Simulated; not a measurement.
# Spin waves in EuO

EuO (space group Fm3̄m, No. 225), a = 5.144 Å. Magnons computed with PBEsol with a Hubbard term (U − J = 6.0 eV on Eu, a chosen value on which the result depends), from exchange couplings between the atomic moments.

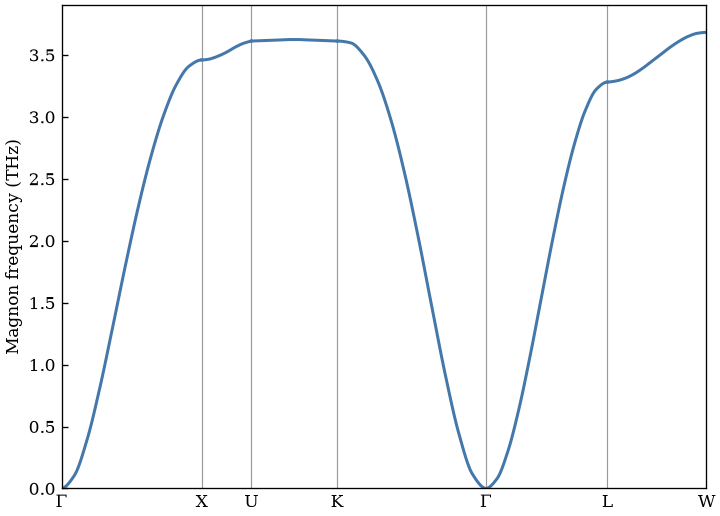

The order computed is ferromagnetic, with moments of 6.76 μB on Eu. It is the lowest of the few orders that were tried for this material, which needn't be the order found in nature. The one branch reaches up to 3.68 THz, at W. From Γ towards X the energy starts as the square of the wavevector, as it should in a ferromagnet. The calculation knows no magnetic anisotropy, which would open a small gap at Γ.

Measured cost: 66 s on 4 threads of Arm Neoverse N1, shared host (SCF, exchange couplings and bands, from a saved state, PBEsol+U, spin-polarised, EuO, 2 atoms, k-mesh 10×10×10, cutoff 420 eV). The earlier runs whose files it reads are not counted.
